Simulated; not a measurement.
# Zn2SeS: band edges against volume, part 2 of 4

How does the volume move the gap of Zn2SeS? The cell was relaxed beforehand at this level; its volume lies 3.5 % under that of the starting entry.

DFT PBEsol+D4, scalar-relativistic, plane waves, PAW.

So far, gap on the ground-state mesh (eV): step 2 (tighter thresholds) 1.49.

### 4. Band mesh and path, band mesh 12×12×12, V/V0 1.06

A mesh of 12×12×12 points at fixed density shows where the extrema lie and feeds the interpolation.

input.yaml reads:

```yaml
crystal:
  lattice:
    - [1.9681066752, 1.1362869187, 6.4338010626]
    - [-1.9681066752, 1.1362869187, 6.4338010626]
    - [0.0, -2.2725738374, 6.4338010626]
  atoms:
    - { symbol: Zn, position: [0.0038177681, 0.0038177681, 0.0038177681] }
    - { symbol: Zn, position: [0.4963618511, 0.4963618511, 0.4963618511] }
    - { symbol: Se, position: [0.6245115956, 0.6245115956, 0.6245115956] }
    - { symbol: S, position: [0.1253077852, 0.1253077852, 0.1253077852] }
kpoints:
  mp_grid: { grid: [9, 9, 9] }
  band_path:
    path:
      - [[0.0, 0.0, 0.0], [-0.5, -0.5, -0.5], [-0.5, -0.18746122, -0.81253878]]
      - [[-0.18746122, 0.18746122, -0.5], [0.0, 0.0, -0.5], [0.0, 0.0, 0.0], [0.0, 0.34373061, -0.34373061]]
      - [[-0.34373061, 0.0, -0.65626939], [-0.5, 0.0, -0.5], [0.0, 0.0, 0.0]]
    npoints: 8
hamiltonian:
  xc: pbesol
  dispersion: d4
scf:
  occupations: { method: gaussian, width: 0.01 }
  n_extra_bands: 10
output:
  eigenvalues: true
  boltztrap: { nscf_kmesh: [12, 12, 12] }
checkpoint:
  read: start.run
  write: ck
  compress: false
  write_wavefunctions: false
  write_every: 100000
```

Launch:

```bash
dft run input.yaml --threads 4 --pin off --max-ram 8192MiB --backend cpu --events-out ev --progress --plain --runs-dir out
```

Numbers of over 12 decimals in the logs are rounded to 6 here.

What it wrote:

```text
Warning: checkpoint.read: basis.xc_grid differs: saved 2, current 1 (points along each axis for each point of the dense box; where the key is left out runs that use forces, runs that use the stress, dielectric runs by a finite field, finite-displacement phonons, runs of phonons.displacement_patterns under a GGA or a meta-GGA, phonons by method: dfpt, dielectric runs by the response, runs on support functions, runs on [...]
[...]
Crystal: 4 atoms, lattice volume = 86.329 Å³
Basis set: ecut = 420 eV, 1701 PW (Γ), FFT grids on a1−a3, a2−a3, a3
Bands: 33, of which v1, the nominal top of the filled ones, is band 23 counted from 1 (22 counted from 0)
Symmetry: 6 space group operations
[...]
k-points: 85 of 729 (time reversal used)
[...]
SCF iter   2: F=-12874.525491 eV  HF=-12874.525491 eV  |F-HF|=2.87e-10  |Δ(HF+E_count)|=   2.35e-8  Δρ=4.39e-7  dr2=8.98e-11  ethr=1.00e-12  ⟨swp⟩=5.3  Hψ=9798  notcnv=0
SCF 1 converged in 2 iterations: F = -12874.525491 eV  dr2 = 8.98e-11
[...]
NSCF: frozen V_eff on 59 k-points
[...]
SCF converged after 2 iterations
Free energy (F): -12874.525491 eV
[...]
Internal energy: -12874.525491 eV  (E = F + TS)
E sigma→0 (E₀):  -12874.525491 eV
Fermi energy:    6.780322 eV
[...]
--- Band table (eV; the first three rows and the last of 85) ---
  k-point 0: bands = [... 19 lower, 4.9877, 5.9452, 6.1415, 6.1415, 7.4191, 8.8257, 11.9646, 11.9646, ... 6 higher]
  k-point 1: bands = [... 19 lower, 4.8644, 5.2200, 5.8030, 5.9428, 8.2218, 9.4817, 11.6513, 12.0981, ... 6 higher]
  k-point 2: bands = [... 19 lower, 3.9038, 4.5792, 5.3802, 5.4959, 9.2361, 10.1872, 11.2050, 11.9934, ... 6 higher]
  k-point 84: bands = [... 19 lower, 4.6462, 4.9563, 5.3812, 5.8043, 9.2052, 9.8040, 11.4401, 12.1375, ... 6 higher]
```

Elapsed: 15 s, on 4 threads of Arm Neoverse V2, shared host; peak memory 0.55 GiB.

Numbers from this step:

| Item | Value |
| --- | --- |
| free energy | -12874.5255 eV |
| gap on the ground-state mesh | 1.278 eV |
| direct gap on the ground-state mesh | 1.278 eV |

Electronic bands along the path, in eV, zero at the Fermi level of the run; v1 is the highest filled band, c1 the lowest empty one:

| point | v4 | v3 | v2 | v1 | c1 | c2 | c3 | c4 |
| --- | --- | --- | --- | --- | --- | --- | --- | --- |
| Γ | -1.79 | -0.83 | -0.64 | -0.64 | 0.64 | 2.04 | 5.18 | 5.18 |
| T | -1.64 | -1.64 | -0.87 | -0.87 | 1.91 | 2.41 | 5.47 | 5.66 |
| H2 | -3.87 | -3.50 | -2.57 | -2.28 | 3.32 | 3.39 | 4.85 | 5.59 |
| jump to H0 | -3.87 | -3.50 | -2.57 | -2.28 | 3.32 | 3.39 | 4.85 | 5.59 |
| L | -3.32 | -3.08 | -2.68 | -2.03 | 2.92 | 3.32 | 4.72 | 4.93 |
| Γ | -1.79 | -0.83 | -0.64 | -0.64 | 0.64 | 2.04 | 5.18 | 5.18 |
| S0 | -4.00 | -3.44 | -2.62 | -2.29 | 3.14 | 3.99 | 4.67 | 5.41 |
| jump to S2 | -4.00 | -3.44 | -2.62 | -2.29 | 3.14 | 3.99 | 4.67 | 5.41 |
| F | -3.03 | -2.98 | -1.64 | -1.56 | 1.96 | 2.27 | 2.87 | 5.76 |
| Γ | -1.79 | -0.83 | -0.64 | -0.64 | 0.64 | 2.04 | 5.18 | 5.18 |

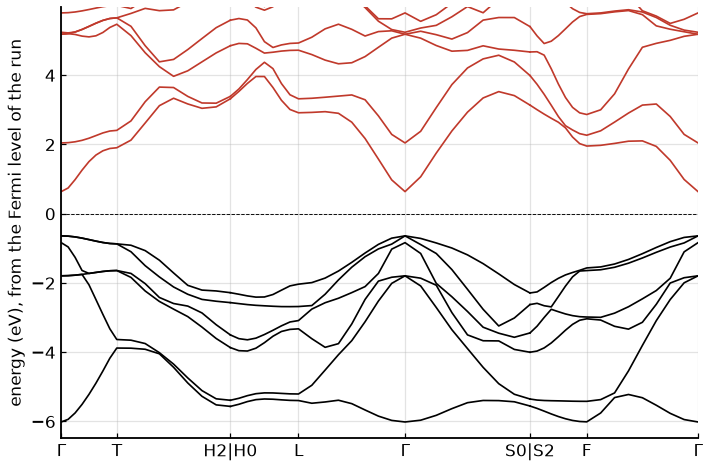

Electronic bands along the path; lines of filled and empty bands in two colours.

On this path the gap is direct, 1.28 eV, with the valence top at Γ and the conduction bottom at Γ.

### 5. Curvature at the band edges, V/V0 1.06

Central differences along 13 directions give the curvature at each extremum. Two step lengths are used, which the caption names.

input.yaml, the sections that differ from step 4:

```yaml
kpoints:
  mp_grid: { grid: [9, 9, 9] }
output:
  eigenvalues: true
  eigenstates:
    kpoints:
      - [0.0, 0.0, 0.0]
      - [0.002505871, -0.002505871, 0.0]
      - [0.001446765, 0.001446765, -0.002893531]
      - [0.00819177, 0.00819177, 0.00819177]
      - [0.002794936, -0.000748901, -0.002046035]
      - [0.000748901, -0.002794936, 0.002046035]
      - [0.007564375, 0.004020538, 0.005792456]
      - [-0.004020538, -0.007564375, -0.005792456]
      [... 98 more points cut here ...]
# crystal, hamiltonian, scf, checkpoint: as in step 4
```

What it wrote:

```text
[...]
Crystal: 4 atoms, lattice volume = 86.329 Å³
Basis set: ecut = 420 eV, 1701 PW (Γ), FFT grids on a1−a3, a2−a3, a3
Bands: 33, of which v1, the nominal top of the filled ones, is band 23 counted from 1 (22 counted from 0)
Symmetry: 6 space group operations
[...]
k-points: 85 of 729 (time reversal used)
[...]
SCF iter   2: F=-12874.525491 eV  HF=-12874.525491 eV  |F-HF|=2.87e-10  |Δ(HF+E_count)|=   2.35e-8  Δρ=4.39e-7  dr2=8.98e-11  ethr=1.00e-12  ⟨swp⟩=5.3  Hψ=9798  notcnv=0
SCF 1 converged in 2 iterations: F = -12874.525491 eV  dr2 = 8.98e-11
[...]
SCF converged after 2 iterations
Free energy (F): -12874.525491 eV
[...]
Internal energy: -12874.525491 eV  (E = F + TS)
E sigma→0 (E₀):  -12874.525491 eV
Fermi energy:    6.780322 eV
[...]
--- Band table (eV; the first three rows and the last of 85) ---
  k-point 0: bands = [... 19 lower, 4.9877, 5.9452, 6.1415, 6.1415, 7.4191, 8.8257, 11.9646, 11.9646, ... 6 higher]
  k-point 1: bands = [... 19 lower, 4.8644, 5.2200, 5.8030, 5.9428, 8.2218, 9.4817, 11.6513, 12.0981, ... 6 higher]
  k-point 2: bands = [... 19 lower, 3.9038, 4.5792, 5.3802, 5.4959, 9.2361, 10.1872, 11.2050, 11.9934, ... 6 higher]
  k-point 84: bands = [... 19 lower, 4.6462, 4.9563, 5.3812, 5.8043, 9.2052, 9.8040, 11.4401, 12.1375, ... 6 higher]
```

Run time: 8.7 s. Hardware: 4 threads; peak memory 0.49 GiB; 34 s of CPU time.

This step gave:

| Item | Value |
| --- | --- |
| gap | 1.278 eV |
| least direct gap at the extrema | 1.278 eV |

Principal masses from central differences at 0.008 and 0.03 1/Å; none where several bands meet, where no mass tensor could be fitted or where the gap at the point is too small for a parabola. Band extrema:

| band | point | k1 | k2 | k3 | valleys in the zone | degeneracy | E - E_VBM (eV) | direct gap there (eV) | m1 (m_e) | m2 (m_e) | m3 (m_e) | DOS mass of one valley (m_e) | conductivity mass (m_e) | non-parabolicity (1/eV) |
| --- | --- | --- | --- | --- | --- | --- | --- | --- | --- | --- | --- | --- | --- | --- |
| conduction | Γ | 0 | 0 | 0 | 1 | 1 | 1.278 | 1.278 | 0.119 | 0.119 | 0.123 | 0.121 | 0.121 | 0.78 |
| valence | Γ | 0 | 0 | 0 | 1 | 2 | 0 | 1.278 | - | - | - | - | - | - |

Cartesian directions of the cell. Directional masses, by row:

| band | point | branch from the edge | offset from the edge (eV) | m along 100 (m_e) | m along 010 (m_e) | m along 001 (m_e) | m along 110 (m_e) | m along 101 (m_e) | m along 011 (m_e) | m along 111 (m_e) |
| --- | --- | --- | --- | --- | --- | --- | --- | --- | --- | --- |
| conduction | Γ | 1 | 0 | 0.119 | 0.119 | 0.123 | 0.119 | 0.121 | 0.121 | 0.121 |
| valence | Γ | 1 | 0 | 0.858 | 0.855 | 1.78 | 0.856 | 1.22 | 2.45 | 0.797 |
| valence | Γ | 2 | 0 | 0.105 | 0.105 | 1.78 | 0.105 | 0.196 | 0.181 | 0.16 |

Band alignment, in eV, zero at the valence-band maximum:

|  | energy (eV) |
| --- | --- |
| conduction Γ | 1.28 |
| valence Γ | 0.00 |
| valence Γ | 0.00 |

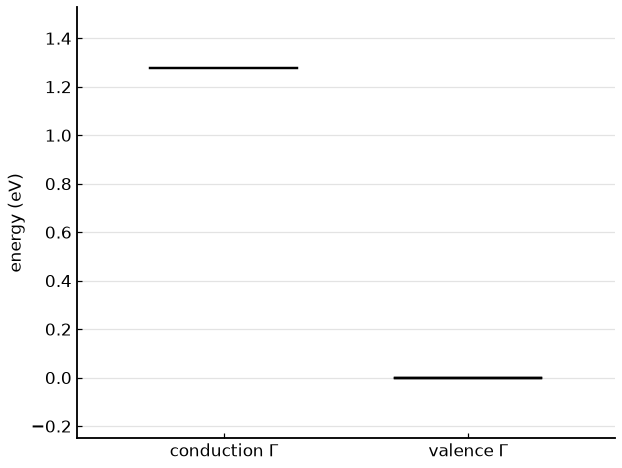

Band alignment.

At V/V0 = 1.06 the gap is 1.28 eV, from Γ to Γ.

### 6. Another volume, V/V0 1.03

The next volume of the series.

The cell differs from the one that the last finished run ended in (a 6.823 → 6.760 Å, b 6.823 → 6.760 Å, c 6.823 → 6.760 Å).

input.yaml reads:

```yaml
crystal:
  lattice:
    - [1.9490665512, 1.125294098, 6.3744529411]
    - [-1.9490665512, 1.125294098, 6.3744529411]
    - [0.0, -2.2505881961, 6.3744529411]
  atoms:
    - { symbol: Zn, position: [0.0040085379, 0.0040085379, 0.0040085379] }
    - { symbol: Zn, position: [0.4961714892, 0.4961714892, 0.4961714892] }
    - { symbol: Se, position: [0.624252156, 0.624252156, 0.624252156] }
    - { symbol: S, position: [0.1255668169, 0.1255668169, 0.1255668169] }
kpoints:
  mp_grid: { grid: [9, 9, 9] }
hamiltonian:
  xc: pbesol
  dispersion: d4
scf:
  occupations: { method: gaussian, width: 0.02 }
output:
  forces: true
  stress: true
  eigenvalues: true
relax:
  adjacent_minimum: "off"
  f_tol: 0.001
  max_steps: 60
  cell: { stress_tol: 0.02, fix: [volume] }
```

What it wrote:

```text
[...]
Crystal: 4 atoms, lattice volume = 83.885 Å³
Basis set: ecut = 420 eV, 1701 PW (Γ), FFT grids on a1−a3, a2−a3, a3, exchange–correlation on 54×54×96 points (8 copies of the dense FFT grid, shifted against one another)
Bands: 28, of which v1, the nominal top of the filled ones, is band 23 counted from 1 (22 counted from 0)
Symmetry: 6 space group operations
[...]
--- Relaxed structure (4 steps of the walk, 4 accepted, 1 SCFs on fresh bases) ---
[...]
cell:  # Å, volume = 83.8855 Å³
    - [1.949236, 1.125392, 6.373347]
    - [-1.949236, 1.125392, 6.373347]
    - [0, -2.250784, 6.373347]
  atoms:
    - { symbol: Zn, position: [0.00390683, 0.00390683, 0.00390683] }
    - { symbol: Zn, position: [0.496269, 0.496269, 0.496269] }
    - { symbol: Se, position: [0.624387, 0.624387, 0.624387] }
    - { symbol: S, position: [0.125437, 0.125437, 0.125437] }
[key lines of the parts left out:]
SCF converged after 7 iterations
Free energy (F): -12874.570674 eV
Fermi energy:    7.220987 eV
P = ⅓ Tr σ = -2.0670 GPa (-20.670 kbar)
```

Run time: 22 s. Hardware: 4 threads; peak memory 0.51 GiB.

Little changed from the start: no atom moved by 0.005 Å and no cell edge by 0.1 %.

### 7. Band mesh and path, band mesh 12×12×12, V/V0 1.03

input.yaml reads:

```yaml
crystal:
  lattice:
    - [1.9492357077, 1.1253917605, 6.3733466274]
    - [-1.9492357077, 1.1253917605, 6.3733466274]
    - [0.0, -2.2507835211, 6.3733466274]
  atoms:
    - { symbol: Zn, position: [0.003906826, 0.003906826, 0.003906826] }
    - { symbol: Zn, position: [0.4962686228, 0.4962686228, 0.4962686228] }
    - { symbol: Se, position: [0.6243866912, 0.6243866912, 0.6243866912] }
    - { symbol: S, position: [0.12543686, 0.12543686, 0.12543686] }
kpoints:
  mp_grid: { grid: [9, 9, 9] }
  band_path:
    path:
      - [[0.0, 0.0, 0.0], [-0.5, -0.5, -0.5], [-0.5, -0.18745315, -0.81254685]]
      - [[-0.18745315, 0.18745315, -0.5], [0.0, 0.0, -0.5], [0.0, 0.0, 0.0], [0.0, 0.34372658, -0.34372658]]
      - [[-0.34372658, 0.0, -0.65627342], [-0.5, 0.0, -0.5], [0.0, 0.0, 0.0]]
    npoints: 8
hamiltonian:
  xc: pbesol
  dispersion: d4
scf:
  occupations: { method: gaussian, width: 0.01 }
  n_extra_bands: 10
output:
  eigenvalues: true
  boltztrap: { nscf_kmesh: [12, 12, 12] }
checkpoint:
  read: start.run
  write: ck
  compress: false
  write_wavefunctions: false
  write_every: 100000
```

What it wrote:

```text
[...]
Crystal: 4 atoms, lattice volume = 83.885 Å³
Basis set: ecut = 420 eV, 1701 PW (Γ), FFT grids on a1−a3, a2−a3, a3
Bands: 33, of which v1, the nominal top of the filled ones, is band 23 counted from 1 (22 counted from 0)
Symmetry: 6 space group operations
[...]
k-points: 85 of 729 (time reversal used)
[...]
--- Band table (eV; the first three rows and the last of 85) ---
  k-point 0: bands = [... 19 lower, 5.3259, 6.3253, 6.5295, 6.5295, 7.9123, 9.2679, 12.3266, 12.3266, ... 6 higher]
  k-point 1: bands = [... 19 lower, 5.1960, 5.5989, 6.1767, 6.3199, 8.7093, 9.9395, 12.0162, 12.4638, ... 6 higher]
  k-point 2: bands = [... 19 lower, 4.2449, 4.8961, 5.7351, 5.8508, 9.7206, 10.6188, 11.5793, 12.4059, ... 6 higher]
  k-point 84: bands = [... 19 lower, 4.9667, 5.2920, 5.7364, 6.1743, 9.6687, 10.3011, 11.8337, 12.5563, ... 6 higher]
[key lines of the parts left out:]
SCF converged after 2 iterations
Free energy (F): -12874.570749 eV
Fermi energy:    7.220925 eV
```

Elapsed: 13 s, on 4 threads; peak memory 0.54 GiB; 50 s of CPU time.

Electronic bands along the path, in eV, zero at the Fermi level of the run; v1 is the highest filled band, c1 the lowest empty one:

| point | v4 | v3 | v2 | v1 | c1 | c2 | c3 | c4 |
| --- | --- | --- | --- | --- | --- | --- | --- | --- |
| Γ | -1.90 | -0.90 | -0.69 | -0.69 | 0.69 | 2.05 | 5.11 | 5.11 |
| T | -1.73 | -1.73 | -0.94 | -0.94 | 1.91 | 2.45 | 5.47 | 5.59 |
| H2 | -4.06 | -3.67 | -2.71 | -2.41 | 3.27 | 3.34 | 4.86 | 5.62 |
| jump to H0 | -4.06 | -3.67 | -2.71 | -2.41 | 3.27 | 3.34 | 4.86 | 5.62 |
| L | -3.49 | -3.24 | -2.83 | -2.15 | 2.85 | 3.27 | 4.71 | 4.95 |
| Γ | -1.90 | -0.90 | -0.69 | -0.69 | 0.69 | 2.05 | 5.11 | 5.11 |
| S0 | -4.20 | -3.61 | -2.77 | -2.42 | 3.07 | 4.02 | 4.61 | 5.42 |
| jump to S2 | -4.20 | -3.61 | -2.77 | -2.42 | 3.07 | 4.02 | 4.61 | 5.42 |
| F | -3.20 | -3.15 | -1.74 | -1.66 | 1.94 | 2.15 | 2.81 | 5.69 |
| Γ | -1.90 | -0.90 | -0.69 | -0.69 | 0.69 | 2.05 | 5.11 | 5.11 |

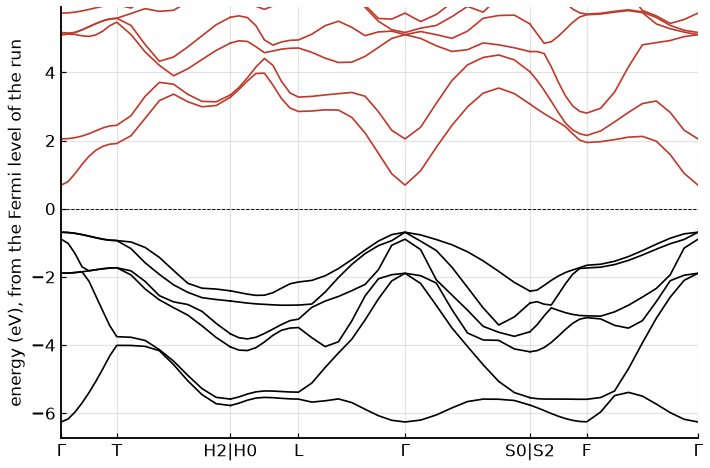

Electronic bands along the path; lines of filled and empty bands in two colours.

The path shows a direct gap of 1.38 eV (valence top at Γ, conduction bottom at Γ).

### 8. Effective masses, V/V0 1.03

input.yaml, the sections that differ from step 7:

```yaml
kpoints:
  mp_grid: { grid: [9, 9, 9] }
output:
  eigenvalues: true
  eigenstates:
    kpoints:
      - [0.0, 0.0, 0.0]
      - [0.002481844, -0.002481844, 0.0]
      - [0.001432893, 0.001432893, -0.002865787]
      - [0.008114797, 0.008114797, 0.008114797]
      - [0.002768137, -0.00074172, -0.002026417]
      - [0.00074172, -0.002768137, 0.002026417]
      - [0.007492957, 0.003983099, 0.005738028]
      - [-0.003983099, -0.007492957, -0.005738028]
      [... 98 more points cut here ...]
# crystal, hamiltonian, scf, checkpoint: as in step 7
```

What it wrote:

```text
[...]
Crystal: 4 atoms, lattice volume = 83.885 Å³
Basis set: ecut = 420 eV, 1701 PW (Γ), FFT grids on a1−a3, a2−a3, a3
Bands: 33, of which v1, the nominal top of the filled ones, is band 23 counted from 1 (22 counted from 0)
Symmetry: 6 space group operations
[...]
k-points: 85 of 729 (time reversal used)
[...]
--- Band table (eV; the first three rows and the last of 85) ---
  k-point 0: bands = [... 19 lower, 5.3259, 6.3253, 6.5295, 6.5295, 7.9123, 9.2679, 12.3266, 12.3266, ... 6 higher]
  k-point 1: bands = [... 19 lower, 5.1960, 5.5989, 6.1767, 6.3199, 8.7093, 9.9395, 12.0162, 12.4638, ... 6 higher]
  k-point 2: bands = [... 19 lower, 4.2449, 4.8961, 5.7351, 5.8508, 9.7206, 10.6188, 11.5793, 12.4059, ... 6 higher]
  k-point 84: bands = [... 19 lower, 4.9667, 5.2920, 5.7364, 6.1743, 9.6687, 10.3011, 11.8337, 12.5563, ... 6 higher]
[key lines of the parts left out:]
SCF converged after 2 iterations
Free energy (F): -12874.570749 eV
Fermi energy:    7.220925 eV
```

Wall time 8.5 s (4 threads); peak memory 0.48 GiB; 33 s of CPU time.

Principal masses from central differences at 0.008 and 0.03 1/Å; none where several bands meet, where no mass tensor could be fitted or where the gap at the point is too small for a parabola. Band extrema:

| band | point | k1 | k2 | k3 | valleys in the zone | degeneracy | E - E_VBM (eV) | direct gap there (eV) | m1 (m_e) | m2 (m_e) | m3 (m_e) | DOS mass of one valley (m_e) | conductivity mass (m_e) | non-parabolicity (1/eV) |
| --- | --- | --- | --- | --- | --- | --- | --- | --- | --- | --- | --- | --- | --- | --- |
| conduction | Γ | 0 | 0 | 0 | 1 | 1 | 1.383 | 1.383 | 0.126 | 0.126 | 0.13 | 0.127 | 0.127 | - |
| valence | Γ | 0 | 0 | 0 | 1 | 2 | 0 | 1.383 | - | - | - | - | - | - |

At V/V0 = 1.03 the gap is 1.38 eV, from Γ to Γ, against 1.28 eV (Γ to Γ) at 1.06.

### 9. Another volume, V/V0 0.97

The next volume of the series.

The cell differs from the one that the last finished run ended in (a 6.759 → 6.626 Å, b 6.759 → 6.626 Å, c 6.759 → 6.626 Å).

input.yaml reads:

```yaml
crystal:
  lattice:
    - [1.9104609787, 1.1030051603, 6.2481928064]
    - [-1.9104609787, 1.1030051603, 6.2481928064]
    - [0.0, -2.2060103207, 6.2481928064]
  atoms:
    - { symbol: Zn, position: [0.0040085379, 0.0040085379, 0.0040085379] }
    - { symbol: Zn, position: [0.4961714892, 0.4961714892, 0.4961714892] }
    - { symbol: Se, position: [0.624252156, 0.624252156, 0.624252156] }
    - { symbol: S, position: [0.1255668169, 0.1255668169, 0.1255668169] }
kpoints:
  mp_grid: { grid: [9, 9, 9] }
hamiltonian:
  xc: pbesol
  dispersion: d4
scf:
  occupations: { method: gaussian, width: 0.02 }
output:
  forces: true
  stress: true
  eigenvalues: true
relax:
  adjacent_minimum: "off"
  f_tol: 0.001
  max_steps: 60
  cell: { stress_tol: 0.02, fix: [volume] }
```

What it wrote:

```text
[...]
Crystal: 4 atoms, lattice volume = 78.999 Å³
Basis set: ecut = 420 eV, 1527 PW (Γ), FFT grids on a1−a3, a2−a3, a3, exchange–correlation on 54×54×90 points (8 copies of the dense FFT grid, shifted against one another)
Bands: 28, of which v1, the nominal top of the filled ones, is band 23 counted from 1 (22 counted from 0)
Symmetry: 6 space group operations
[...]
--- Relaxed structure (4 steps of the walk, 4 accepted, 1 SCFs on fresh bases) ---
[...]
cell:  # Å, volume = 78.9990 Å³
    - [1.910314, 1.102921, 6.249152]
    - [-1.910314, 1.102921, 6.249152]
    - [0, -2.205841, 6.249152]
  atoms:
    - { symbol: Zn, position: [0.00412726, 0.00412726, 0.00412726] }
    - { symbol: Zn, position: [0.496053, 0.496053, 0.496053] }
    - { symbol: Se, position: [0.624112, 0.624112, 0.624112] }
    - { symbol: S, position: [0.125707, 0.125707, 0.125707] }
[key lines of the parts left out:]
SCF converged after 8 iterations
Free energy (F): -12874.568813 eV
Fermi energy:    8.186124 eV
P = ⅓ Tr σ = 2.4346 GPa (24.346 kbar)
```

Wall time 21 s (4 threads); peak memory 0.5 GiB.

Little changed from the start: no atom moved by 0.005 Å and no cell edge by 0.1 %.

[end of part 2 of 4]

[Launcher and loader lines and one remark on files are left out of these logs.]

[Logs are printed without paths, hosts, clocks, repeated set-up lines and the standing remarks that a program may print on its own settings, such as how far it seeks lower states.]

[Hosts, paths, dates, database ids (printed as entryN), source tags and the programs' standing remarks are cut or masked in the printed files.]
